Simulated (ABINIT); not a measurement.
# Run report: InAs, positron calculation (part 1 of 2)

InAs (F-43m, 2 atoms in the cell), computed with Kohn-Sham DFT of a periodic cell, PBE, JTH PAW PBE v2.0, no spin polarisation (ABINIT 10.8.3).

The structure derives from an entry of the Crystallography Open Database.

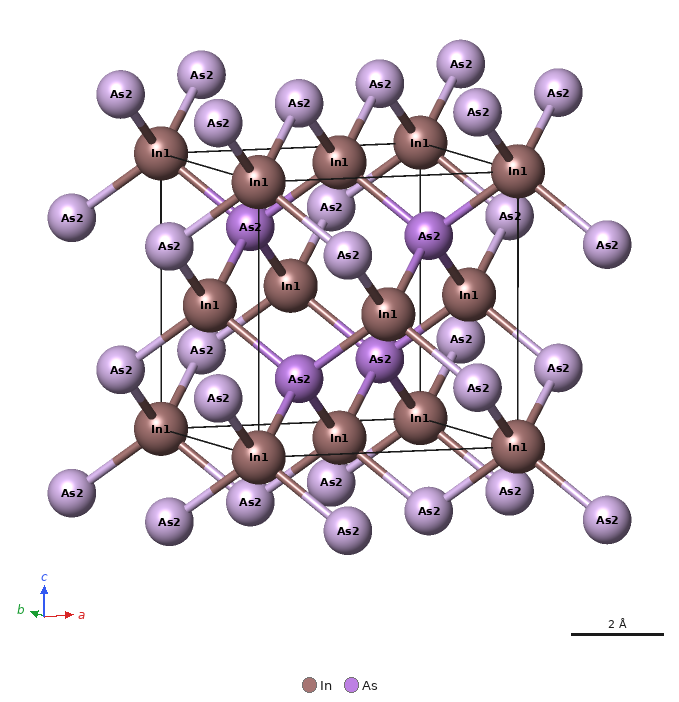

The input geometry (ball-and-stick view of the cell 4 times as large as that of the calculation, set on its symmetry axes, seen slightly off an axis; neighbours outside the cell are drawn fainter; atoms are numbered from 1 in the order of the input).

## Input file
```
ndtset 2

pp_dirpath "./"
pseudos "In.GGA_PBE-JTH.xml, As.GGA_PBE-JTH.xml"

acell 3*1.0 Angstrom
rprim
     0.0000000000     3.0180000000     3.0180000000
     3.0180000000     0.0000000000     3.0180000000
     3.0180000000     3.0180000000     0.0000000000
ntypat 2
znucl 49 33
natom 2
typat 1 2
xred
            0.0            0.0            0.0
            3/4            3/4            3/4

ecut 12.0
pawecutdg 24.0

ixc 11

nstep 80

iomode 3
prteig 0
prtebands 0
prtwf 0

kptopt1 1
ngkpt1 6 6 6
nshiftk1 1
shiftk1 0.0 0.0 0.0
nband1 18
occopt1 3
tsmear1 0.05 eV
tolvrs1 1.0e-10
prtden1 1

positron2 1
ixcpositron2 11
getden2 1
kptopt2 0
nkpt2 1
kpt2 0.0 0.0 0.0
nband2 1
occopt2 2
occ2 1.0
posocc2 1.0
toldfe2 1.0e-9
optforces2 0
optstress2 0
prtden2 0
```

Machine: 1 thread of Intel Xeon (Granite Rapids), 64 GiB of memory available, shared host.

Command:
```bash
abinit run.abi > log 2>&1
```

## Output
```
.Version 10.8.3 of ABINIT
 DATASET    1 : space group F-4 3 m (#216); Bravais cF (face-center cubic)
================================================================================
 Values of the parameters that define the memory need for DATASET  1.
     intxc =       0    ionmov =       0      iscf =      17    lmnmax =      18
     lnmax =       6     mgfft =      27  mpssoang =       3    mqgrid =    3001
     natom =       2  nloc_mem =       2    nspden =       1   nspinor =       1
    nsppol =       1      nsym =      24    n1xccc =       1    ntypat =       2
    occopt =       3   xclevel =       2
       mpw =         751          nfft =       19683          nkpt =          16
 PAW method is used; the additional fine FFT grid is defined by:
   mgfftf=        36    nfftf =     46656
================================================================================
================================================================================

 DATASET    2 : space group F-4 3 m (#216); Bravais cF (face-center cubic)
================================================================================
 Values of the parameters that define the memory need for DATASET  2.
     intxc =       0    ionmov =       0      iscf =      17    lmnmax =      18
     lnmax =       6     mgfft =      27  mpssoang =       3    mqgrid =    3001
     natom =       2  nloc_mem =       2    nspden =       1   nspinor =       1
    nsppol =       1      nsym =      24    n1xccc =       1    ntypat =       2
    occopt =       2   xclevel =       2
       mpw =         363          nfft =       19683          nkpt =           1
 PAW method is used; the additional fine FFT grid is defined by:
   mgfftf=        36    nfftf =     46656
================================================================================
================================================================================

--------------------------------------------------------------------------------
------------- Echo of variables that govern the present computation ------------
--------------------------------------------------------------------------------
 -outvars: echo values of preprocessed input variables --------
            acell      1.8897261259E+00  1.8897261259E+00  1.8897261259E+00 Bohr
              amu      1.14820000E+02  7.49215900E+01
             ecut      1.20000000E+01 Hartree
           getden1          0
           getden2          1
              ixc          11
      ixcpositron1          1
      ixcpositron2         11
           jdtset        1    2
           kptopt1          1
           kptopt2          0
         kptrlatt        6    0    0      0    6    0      0    0    6
          kptrlen1     4.83932011E+01
          kptrlen2     3.00000000E+01
            natom           2
            nband1         18
            nband2          1
           ndtset           2
            ngfft          27      27      27
          ngfftdg          36      36      36
             nkpt1         16
             nkpt2          1
            nstep          80
             nsym          24
           ntypat           2
           occopt1          3
           occopt2          2
        optforces1          2
        optforces2          0
        optstress1          1
        optstress2          0
        pawecutdg      2.40000000E+01 Hartree
         positron1          0
         positron2          1
           prtden1          1
           prtden2          0
        prtebands           0
           prteig           0
            prtwf           0
            rprim      0.0000000000E+00  3.0180000000E+00  3.0180000000E+00
                       3.0180000000E+00  0.0000000000E+00  3.0180000000E+00
                       3.0180000000E+00  3.0180000000E+00  0.0000000000E+00
           shiftk1     0.00000000E+00  0.00000000E+00  0.00000000E+00
           shiftk2     5.00000000E-01  5.00000000E-01  5.00000000E-01
          spgroup         216
           toldfe1     0.00000000E+00 Hartree
           toldfe2     1.00000000E-09 Hartree
           tolvrs1     1.00000000E-10
           tolvrs2     0.00000000E+00
           tsmear1     1.83746611E-03 Hartree
           tsmear2     1.00000000E-02 Hartree
            typat      1  2
           useylm           1
           xangst      0.0000000000E+00  0.0000000000E+00  0.0000000000E+00
                       4.5270000000E+00  4.5270000000E+00  4.5270000000E+00
            xcart      0.0000000000E+00  0.0000000000E+00  0.0000000000E+00
                       8.5547901720E+00  8.5547901720E+00  8.5547901720E+00
             xred      0.0000000000E+00  0.0000000000E+00  0.0000000000E+00
                       7.5000000000E-01  7.5000000000E-01  7.5000000000E-01
            znucl       49.00000   33.00000

================================================================================

 chkinp: Checking input parameters for consistency, jdtset=   1.

 chkinp: Checking input parameters for consistency, jdtset=   2.

================================================================================
== DATASET  1 ==================================================================

--- !DatasetInfo
iteration_state: {dtset: 1, }
dimensions: {natom: 2, nkpt: 16, mband: 18, nsppol: 1, nspinor: 1, nspden: 1, mpw: 751, }
cutoff_energies: {ecut:  12.0, pawecutdg:  24.0, }
electrons: {nelect:   2.80000000E+01, charge:   0.00000000E+00, occopt:   3.00000000E+00, tsmear:   1.83746611E-03, }
meta: {optdriver: 0, ionmov: 0, optcell: 0, iscf: 17, paral_kgb: 0, }
...

 Exchange-correlation functional for the present dataset will be:
  GGA: Perdew-Burke-Ernzerhof functional - ixc=11
  J.P.Perdew, K.Burke, M.Ernzerhof, PRL 77, 3865 (1996)

 Real(R)+Recip(G) space primitive vectors, cartesian coordinates (Bohr,Bohr^-1):
 R(1)=  0.0000000  5.7031934  5.7031934  G(1)= -0.0876702  0.0876702  0.0876702
 R(2)=  5.7031934  0.0000000  5.7031934  G(2)=  0.0876702 -0.0876702  0.0876702
 R(3)=  5.7031934  5.7031934  0.0000000  G(3)=  0.0876702  0.0876702 -0.0876702
 Unit cell volume ucvol=  3.7100888E+02 bohr^3
 Angles (23,13,12)=  6.00000000E+01  6.00000000E+01  6.00000000E+01 degrees

 Coarse grid specifications (used for wave-functions):

 getcut: wavevector=  0.0000  0.0000  0.0000  ngfft=  27  27  27
         ecut(hartree)=     12.000   => boxcut(ratio)=   2.07027

 Fine grid specifications (used for densities):

 getcut: wavevector=  0.0000  0.0000  0.0000  ngfft=  36  36  36
         ecut(hartree)=     24.000   => boxcut(ratio)=   2.02394

--- Pseudopotential description ------------------------------------------------
- pspini: atom type   1  psp file is ./In.GGA_PBE-JTH.xml
 Pseudopotential format is: paw10
 basis_size (lnmax)=  6 (lmn_size= 18), orbitals=   0   0   1   1   2   2
 Spheres core radius: rc_sph= 2.50644782
 Shapefunction is BESSEL type: shapef(r,l)=aa(1,l)*jl(q(1,l)*r)+aa(2,l)*jl(q(2,l)*r)
 Radius for shape functions =  1.40569481
 Compensation charge density is not taken into account in XC energy/potential

- pspini: atom type   2  psp file is ./As.GGA_PBE-JTH.xml
 Pseudopotential format is: paw10
 basis_size (lnmax)=  6 (lmn_size= 18), orbitals=   0   0   1   1   2   2
 Spheres core radius: rc_sph= 2.10391912
 Shapefunction is BESSEL type: shapef(r,l)=aa(1,l)*jl(q(1,l)*r)+aa(2,l)*jl(q(2,l)*r)
 Radius for shape functions =  1.70360438
 Compensation charge density is not taken into account in XC energy/potential

   1.37430372E+03                                ecore*ucvol(ha*bohr**3)
--------------------------------------------------------------------------------

================================================================================

--- !BeginCycle
iteration_state: {dtset: 1, }
solver: {iscf: 17, nstep: 80, nline: 4, wfoptalg: 10, }
tolerances: {tolvrs: 1.00E-10, }
...

     iter   Etot(hartree)      deltaE(h)  residm     nres2
 ETOT  1  -171.20322594663    -1.712E+02 6.888E+00 1.685E+00
 ETOT  2  -171.91482713947    -7.116E-01 2.174E-02 9.311E-01
 ETOT  3  -171.91239350525     2.434E-03 4.888E-03 2.419E-01
 ETOT  4  -171.91124260771     1.151E-03 2.175E-03 1.216E-02
 ETOT  5  -171.91134534822    -1.027E-04 7.695E-04 1.111E-03
 ETOT  6  -171.91137822565    -3.288E-05 2.878E-04 4.184E-04
 ETOT  7  -171.91138345603    -5.230E-06 7.292E-05 1.519E-05
 ETOT  8  -171.91138439161    -9.356E-07 4.150E-05 5.617E-07
 ETOT  9  -171.91138442069    -2.908E-08 1.258E-05 8.031E-08
 ETOT 10  -171.91138442297    -2.271E-09 7.688E-06 7.277E-09
 ETOT 11  -171.91138442328    -3.094E-10 9.060E-06 6.732E-10
 ETOT 12  -171.91138442330    -2.234E-11 1.673E-06 2.196E-10
 ETOT 13  -171.91138442332    -1.870E-11 8.169E-06 1.810E-11

 At SCF step   13       nres2   =  1.81E-11 < tolvrs=  1.00E-10 =>converged.

 Cartesian components of stress tensor (hartree/bohr^3)
  sigma(1 1)=  1.28540290E-04  sigma(3 2)=  0.00000000E+00
  sigma(2 2)=  1.28540290E-04  sigma(3 1)=  0.00000000E+00
  sigma(3 3)=  1.28540290E-04  sigma(2 1)=  0.00000000E+00

--- !ResultsGS
iteration_state: {dtset: 1, }
comment   : Summary of ground state results
lattice_vectors:
- [  0.0000000,   5.7031934,   5.7031934, ]
- [  5.7031934,   0.0000000,   5.7031934, ]
- [  5.7031934,   5.7031934,   0.0000000, ]
lattice_lengths: [   8.06553,    8.06553,    8.06553, ]
lattice_angles: [ 60.000,  60.000,  60.000, ] # degrees, (23, 13, 12)
lattice_volume:   3.7100888E+02
convergence: {deltae: -1.870E-11, res2:  1.810E-11, residm:  8.169E-06, diffor: null, }
etotal    :  -1.71911384E+02
entropy   :   0.00000000E+00
fermie    :   1.53634505E-01
cartesian_stress_tensor: # hartree/bohr^3
- [  1.28540290E-04,   0.00000000E+00,   0.00000000E+00, ]
- [  0.00000000E+00,   1.28540290E-04,   0.00000000E+00, ]
- [  0.00000000E+00,   0.00000000E+00,   1.28540290E-04, ]
pressure_GPa:  -3.7818E+00
xred      :
- [  0.0000E+00,   0.0000E+00,   0.0000E+00, In]
- [  7.5000E-01,   7.5000E-01,   7.5000E-01, As]
cartesian_forces: # hartree/bohr
- [  9.44258773E-29,   9.44258773E-29,  -2.83277632E-28, ]
- [ -9.44258773E-29,  -9.44258773E-29,   2.83277632E-28, ]
force_length_stats: {min:   3.13175205E-28, max:   3.13175205E-28, mean:   3.13175205E-28, }
...

 Integrated electronic density in atomic spheres:
 ------------------------------------------------
 Atom  Sphere_radius  Integrated_density
    1        2.50645         11.25087859
    2        2.10392         12.70089100

================================================================================

 ----iterations are completed or convergence reached----

 Mean square residual over all n,k,spin=   38.622E-09; max=  81.687E-07
 reduced coordinates (array xred) for    2 atoms
       0.000000000000      0.000000000000      0.000000000000
       0.750000000000      0.750000000000      0.750000000000
 rms dE/dt=  1.5232E-27; max dE/dt=  2.1541E-27; dE/dt below (all hartree)
    1       0.000000000000      0.000000000000     -0.000000000000
    2       0.000000000000      0.000000000000      0.000000000000

 cartesian coordinates (angstrom) at end:
    1      0.00000000000000     0.00000000000000     0.00000000000000
    2      4.52700000000000     4.52700000000000     4.52700000000000

 cartesian forces (hartree/bohr) at end:
    1      0.00000000000000     0.00000000000000    -0.00000000000000
    2     -0.00000000000000    -0.00000000000000     0.00000000000000
 frms,max,avg= 1.8081179E-28 2.8327763E-28   0.000E+00  0.000E+00  0.000E+00 h/b
```
